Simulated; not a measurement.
# CrB: band-structure calculation

The run: band-structure calculation of CrB (4 atoms in the cell). Method and program: DFT PBEsol, scalar-relativistic, plane waves, PAW, no spin polarisation.

The structure derives from an entry of the Crystallography Open Database. Figures and captions count atoms from 1; the log counts them from 0 in places.

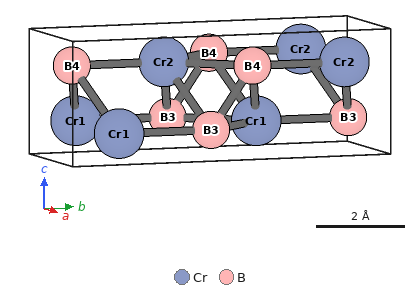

The structure (ball-and-stick view of the cell 2 times as large as that of the calculation, set on its symmetry axes, seen slightly off an axis; atoms are numbered from 1 in the order of the input).

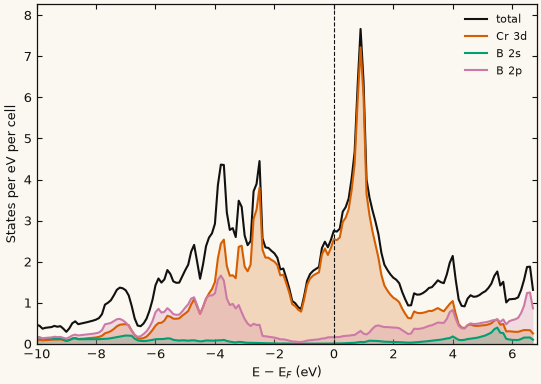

Density of states (projected on Löwdin-orthogonalised atomic shells), with energies from the Fermi level. There are states at the Fermi level: a metal at this level of theory.

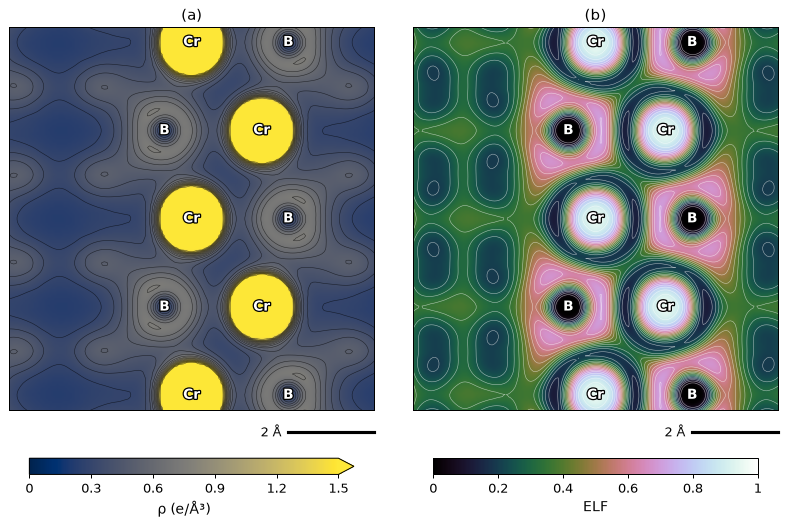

(a) valence electron density; (b) ELF on the (101) plane of the conventional cell. The section cuts through Cr and B sites. Cr–B (2.14 Å): ρ is about 0.53 e/Å³ halfway; the ELF is about 0.30 at the midpoint. Cr–B (2.25 Å): ρ at the midpoint is about 0.44 e/Å³; the ELF is about 0.30 at the midpoint. Away from the nuclei the density in this plane falls to 0.23 e/Å³ at its lowest. The strong features right at Cr lie inside the PAW spheres (semicore, d or f shells) and say nothing about bonding. Core electrons are frozen (PAW), so the fields are smoothed inside the atomic spheres.

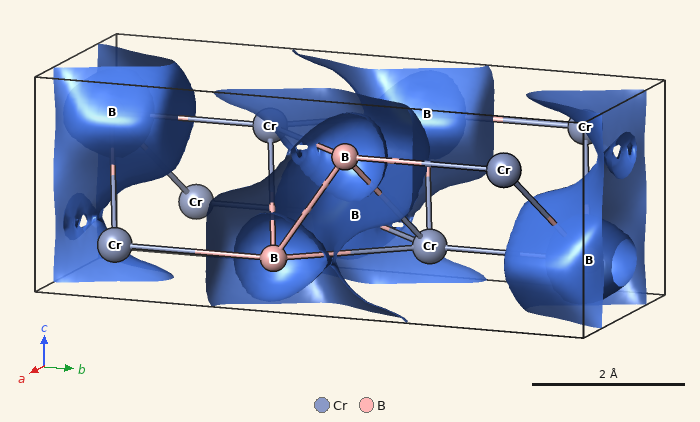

Isosurface of the electron localisation function at 0.55 (blue), seen slightly off an axis. Only the valence region is drawn (cores and ρ < 0.01 e/Å³ removed). Sticks mark near contacts. The outline is the cell set on symmetry axes. Cr–B (2.14 Å): the ELF is about 0.30 at the midpoint.

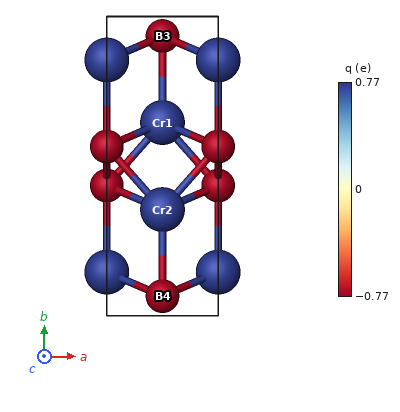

Bader charges, as the colour of each atom (ball-and-stick view of the cell 2 times as large as that of the calculation, set on its symmetry axes, along the c axis; atoms are numbered from 1 in the order of the input). By element: Cr +0.73 and B −0.73 e.

These pictures come from the run below.

The input
```yaml
crystal:
  lattice:
    - [1.4466957962, -3.8866628268, 0.0]
    - [1.4466957962, 3.8866628268, 0.0]
    - [0.0, 0.0, 2.8935208771]
  atoms:
    - { symbol: Cr, position: [0.8545447685, 0.1454552315, 0.25] }
    - { symbol: Cr, position: [0.1454552315, 0.8545447685, 0.75] }
    - { symbol: B, position: [0.5652177947, 0.4347822053, 0.25] }
    - { symbol: B, position: [0.4347822053, 0.5652177947, 0.75] }
basis:
  ecutwfc: 420
kpoints:
  mp_grid: { grid: [16, 16, 14] }
  band_path:
    path:
      - [[0.0, 0.0, 0.0], [-0.5, 0.5, 0.0], [-0.28463704, 0.71536296, 0.0]]
      - [[0.28463704, 0.28463704, 0.0], [0.0, 0.0, 0.0], [0.0, 0.0, 0.5], [0.28463704, 0.28463704, 0.5]]
      - [[-0.28463704, 0.71536296, 0.5], [-0.5, 0.5, 0.5], [-0.5, 0.5, 0.0]]
      - [[0.0, 0.0, 0.0], [0.0, 0.5, 0.0], [0.0, 0.5, 0.5], [0.0, 0.0, 0.5], [-0.5, 0.5, 0.5]]
    npoints: 14
hamiltonian:
  xc: pbesol
scf:
  occupations: { method: gaussian, width: 0.1 }
  n_extra_bands: 10
output:
  forces: true
  stress: true
  eigenvalues: true
  populations: true
  dos: { projected: true, de: 0.02, nscf_kmesh: { grid: [24, 24, 21] } }
  bader: true
  write_density: true
  write_potential: true
  elf: true
  volumetric_format: npy
```

Launched with:
```bash
dft run input.yaml --threads 1 --pin off --max-ram 2560MiB --backend cpu --events-out ev --progress --plain --runs-dir out
```

What the program printed
```
scf.n_extra_bands = 10 over 17 filled bands (N_el = 34.0): the run solves 27 bands
Engine: dft, aarch64-unknown-linux-gnu
Pseudopotentials: kind: paw
Pseudopotential: Cr, paw, valence charge 14, recommended cutoff 420 eV (normal), Cr.paw
Pseudopotential: B, paw, valence charge 3, recommended cutoff 420 eV (normal), B.paw
Functional definition: PBEsol
  exchange = pbesol_x
  correlation = pbesol_c
Crystal: 4 atoms, lattice volume = 32.539 Å³
Basis set: ecut = 420 eV, 625 PW (Γ), exchange–correlation on 60×60×40 points (8 copies of the dense FFT grid, shifted against one another)
Bands: 27, of which v1, the nominal top of the filled ones, is band 17 counted from 1 (16 counted from 0)
Symmetry: 8 space group operations
Space group: Cmcm (ITA 63), of the structure as read, at distance tolerance 3.2e-5 Å
k-points: 584 of 3584
Non-local potential: Cr, projectors of the file, l = 0: 3, l = 1: 2, l = 2: 3, l = 3: 1
Non-local potential: B, projectors of the file, l = 0: 2, l = 1: 2, l = 2: 1
PAW form: soft (Blöchl's): semilocal exchange-correlation on the pseudo side does not see the compensation charge
PAW frozen core: Cr, regenerated for the run's functional, and the local potential with it (the file was generated under x = pbe(κ = 0.804, μ = 0.2195149727645171), c = pbe(β = 0.06672455060314922))
PAW frozen core: B, regenerated for the run's functional, and the local potential with it (the file was generated under x = pbe(κ = 0.804, μ = 0.2195149727645171), c = pbe(β = 0.06672455060314922))
PAW one-centre angular grid: Cr, 590 points (default); XC on 64 Gauss nodes
PAW one-centre angular grid: B, 110 points (default); XC on 64 Gauss nodes
Initial density: superposition of atomic densities (neutral atoms: chi_scale 0, normalization atom), corrected by the library's trained network
Initial wavefunctions: pseudopotential atomic-orbital guess
Functional: x = pbesol(κ = 0.804, μ = 0.12345679012345678), c = pbesol(β = 0.046)
SCF iter   1: F=—  HF=-7006.051383 eV  |F-HF|=—  |Δ(HF+E_count)|=         —  Δρ=9.50e-3  dr2=1.73e-2  ethr=1.77e-3  ⟨swp⟩=4.9  Hψ=56781  notcnv=0  defer=253
preconditioner: auto → Kerker (q_TF=auto, 2.748 Å⁻¹)  [metal: Δε(μ)=0.002 eV  Ē_g=9.462 eV  σ=0.100 eV  W_gap=0.01  n_scr=12 (ndim 8)  ℏωp=27.6 eV  f_vac=0.000  D(μ)=2.53/eV (n_scr^D=26)]
SCF iter   2: F=—  HF=-7006.046033 eV  |F-HF|=—  |Δ(HF+E_count)|=   5.35e-3  Δρ=3.68e-3  dr2=3.88e-3  ethr=5.08e-5  ⟨swp⟩=3.0  Hψ=31892  notcnv=0  defer=674
SCF iter   3: F=—  HF=-7006.045104 eV  |F-HF|=—  |Δ(HF+E_count)|=   9.29e-4  Δρ=1.19e-3  dr2=8.00e-4  ethr=1.14e-5  ⟨swp⟩=2.6  Hψ=18803  notcnv=0  defer=674
SCF iter   4: F=—  HF=-7006.044905 eV  |F-HF|=—  |Δ(HF+E_count)|=   1.99e-4  Δρ=2.60e-4  dr2=2.98e-5  ethr=2.35e-6  ⟨swp⟩=2.0  Hψ=18227  notcnv=0  defer=674
SCF iter   5: F=—  HF=-7006.044942 eV  |F-HF|=—  |Δ(HF+E_count)|=   3.68e-5  Δρ=5.79e-5  dr2=5.45e-7  ethr=8.77e-8  ⟨swp⟩=2.1  Hψ=17704  notcnv=0  defer=674
SCF iter   6: F=-7006.044942 eV  HF=-7006.044942 eV  |F-HF|=2.69e-8  |Δ(HF+E_count)|=   1.99e-7  Δρ=1.60e-5  dr2=7.45e-8  ethr=2.94e-10  ⟨swp⟩=10.6  Hψ=93708  notcnv=0
SCF 1 converged in 6 iterations: F = -7006.044942 eV  dr2 = 7.45e-8
  greatest PAW one-centre occupation: 1.000 electrons in one spin orbital (limit 2), on the Cr atom at site 1 (counted from 0), in its partial waves of l = 0
NSCF: frozen V_eff on 158 k-points
NSCF: frozen V_eff on 1727 k-points
SCF converged after 6 iterations
Free energy (F): -7006.044942 eV
Harris-Foulkes:  -7006.044942 eV  (|F-HF|=2.69e-8)
Internal energy: -7006.032075 eV  (E = F + TS)
E sigma→0 (E₀):  -7006.038508 eV
Entropy (-TS):   -0.012867 eV (-3.217 meV/atom)
Fermi energy:    18.666353 eV
--- Per-component energies (eV) ---
  E_band       = -252.312421
  E_kinetic    = 792.934035
  E_local      = -2588.807418  (includes V_loc(G=0)·N_el)
  E_nonlocal   = 182.010057
  E_hartree    = 1141.327021
  E_xc         = -346.561088
  E_vxc        = -438.449197  (∫ρ·V_xc dr)
  E_paw        = -2485.037043  (= ΣΔE_a)
  E_vpaw       = -482.664800  (= ΣTr[D̂ρ^β])
  E_aug_tail   = 0.000616  (compensation charges beyond the density's cutoff)
  E_ewald      = -3702.247677
  E_core_change = 0.349421  (= ΣΔE_core)
  E_smearing   = -0.012867  (= −TS)
  E_closure    = -0.000000  (closes the sum)
  Σ components = -7006.044942   (vs F -7006.044942, Δ=0.00e0)
--- Forces (eV/Å), atoms counted from 1 ---
  atom   1  Cr     0.00000000     0.00240544     0.00000000
  atom   2  Cr     0.00000000    -0.00240544     0.00000000
  atom   3  B      0.00000000    -0.00043640     0.00000000
  atom   4  B      0.00000000     0.00043640     0.00000000
  max |Σ_I F_I| component: 4.34e-19 eV/Å
--- Stress (GPa, compression-positive) ---
       -0.009008       0.000000       0.000000
        0.000000      -0.014303       0.000000
        0.000000       0.000000       0.007229
  P = ⅓ Tr σ = -0.0054 GPa (-0.054 kbar)
--- Band table (eV; the first three rows and the last of 584) ---
  k-point 0: bands = ["-53.0969", "-52.9649", "-24.7616", "-24.5697", "-24.5552", "-24.4193", "-24.3227", "-24.2979", "5.1847", "11.3068", "14.5715", "14.8312", "15.3028", "15.3117", "16.7499", "17.8655", "18.3811", "18.5221", "19.0705", "19.3400", "19.8309", "22.7162", "23.7630", "24.5749", "27.5486", "27.7119", "29.3594"]
  k-point 1: bands = ["-53.0946", "-52.9658", "-24.7556", "-24.5754", "-24.5526", "-24.4202", "-24.3334", "-24.3022", "5.2639", "11.3747", "14.3842", "14.6199", "15.2578", "15.5765", "16.6832", "17.7092", "18.4564", "18.5311", "19.0855", "19.3330", "19.8743", "22.7089", "23.7852", "24.7999", "27.4816", "27.7570", "29.4526"]
  k-point 2: bands = ["-53.0877", "-52.9687", "-24.7381", "-24.5907", "-24.5452", "-24.4228", "-24.3635", "-24.3150", "5.4988", "11.5657", "13.6117", "14.7571", "15.1451", "15.8441", "16.4902", "17.3037", "18.5850", "18.6569", "19.1366", "19.3215", "19.9935", "22.6535", "23.8568", "25.3772", "27.0316", "28.2778", "29.5864"]
  k-point 583: bands = ["-53.0165", "-53.0165", "-24.7974", "-24.7974", "-24.4707", "-24.4707", "-24.3225", "-24.3225", "8.9880", "8.9880", "13.3789", "13.3789", "16.0660", "16.0660", "16.5324", "16.5324", "18.0046", "18.0046", "19.0334", "19.0334", "20.0525", "20.0525", "25.7613", "25.7613", "29.3082", "29.3082", "31.2841"]
--- Löwdin populations: 4 sites ---
  site symbol       q [e]
     0     Cr     13.4802
     1     Cr     13.4802
     2      B      3.4627
     3      B      3.4627
  spilling = 0.003358 (of n_electrons = 34.000000)
--- Bader charges: 4 sites ---
  site symbol  charge [e]  shift [e]
     0     Cr      0.7311     0.0022
     1     Cr      0.7311     0.0022
     2      B     -0.7311     0.0022
     3      B     -0.7311     0.0022
  estimated error of the sums over rays = 7.9e-4 e
```

File bader_charges.tsv
```
# site	symbol	x_ang	y_ang	z_ang	partial_charge_e	electrons	volume_ang3	relative_density_drop	shared_charge_e	partial_wave_shift_e
# quadrature_error_electrons = 7.9e-4
0	Cr	1.4467	-2.7560	0.7234	0.73108	23.26892	8.79	-	0.73108	0.00223
1	Cr	1.4467	2.7560	2.1701	0.73108	23.26892	8.79	-	0.73108	0.00223
2	B	1.4467	-0.5070	0.7234	-0.73108	5.73108	7.48	-	-0.73108	0.00223
3	B	1.4467	0.5070	2.1701	-0.73107	5.73107	7.48	-	-0.73107	0.00223
```

Key numbers

| quantity | value |
| --- | --- |
| outcome | converged |
| space group (tolerance 0.01 Å) | Cmcm (63) |
| electrons treated | 34 |
| free energy | −7006.0449 eV |
| Fermi energy | 18.666 eV |
| gap on the k-point mesh | none (metallic) |
| pressure | −0.01 GPa |
| largest force (length of the vector) | 0.002 eV/Å |
| hardware | 1 thread of Arm Neoverse V1, 112 GiB of memory available, shared host |
| wall time | 2.4 min |
| peak memory | 1 GiB |

Notes

The run has no spin polarisation, so a magnetic state may lie lower.
